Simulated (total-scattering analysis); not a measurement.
# Glassy 88SiO₂–12ZrO₂ (mol %): structure factor

Glassy 88SiO₂–12ZrO₂ (mol %) at 300 K, in a periodic box of 999 atoms; classical molecular dynamics, Morse and Coulomb pair potential with partial charges (Pedone, Malavasi, Menziani, Cormack and Segre, J. Phys. Chem. B 110, 11780 (2006)). The density is 2.71 g/cm³. All curves are averages over 8.0 ps. How it was made: 999 atoms placed at random at 2.54 g/cm³, melted at 4000 K for 8 ps, cooled at 150 K/ps. So fast a quench leaves no time for crystals.

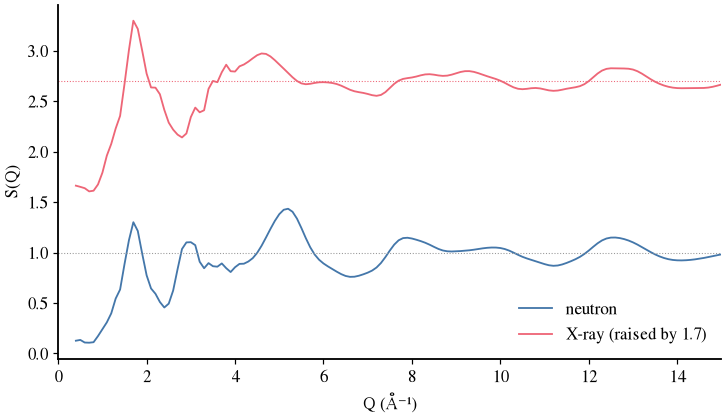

The X-ray curve is highest at Q = 1.72 Å⁻¹ (S ≈ 1.6), the neutron curve at 5.18 Å⁻¹ (S ≈ 1.4). The two differ because they weigh the pairs of atoms differently: Si–Si counts for 14 % with X-rays (at Q = 0, by the numbers of electrons) and 5 % with neutrons, O–O for 23 % and 52 %. The first clear peak of the X-ray curve, at 1.72 Å⁻¹, stands for a repeat length of 2π/Q = 3.65 Å. S(Q) may fall below zero in this (Faber–Ziman) form, because a smooth part from the difference between the atoms, ⟨f²⟩ − ⟨f⟩², is taken off first.

| pair | share for X-rays at Q = 0 (%) | share for neutrons (%) |
| --- | --- | --- |
| O–O | 23.3 | 51.9 |
| Si–O | 35.9 | 32.6 |
| Zr–O | 14.0 | 7.7 |
| Si–Si | 13.8 | 5.1 |
| Zr–Si | 10.8 | 2.4 |
| Zr–Zr | 2.1 | 0.3 |

Values given without a source come from calculations.

Measured cost: 3.5 min on 1 thread of Arm Neoverse V1, shared host (LAMMPS, dynamics of 36948 steps in all, Zr40Si293O666, 999 atoms).
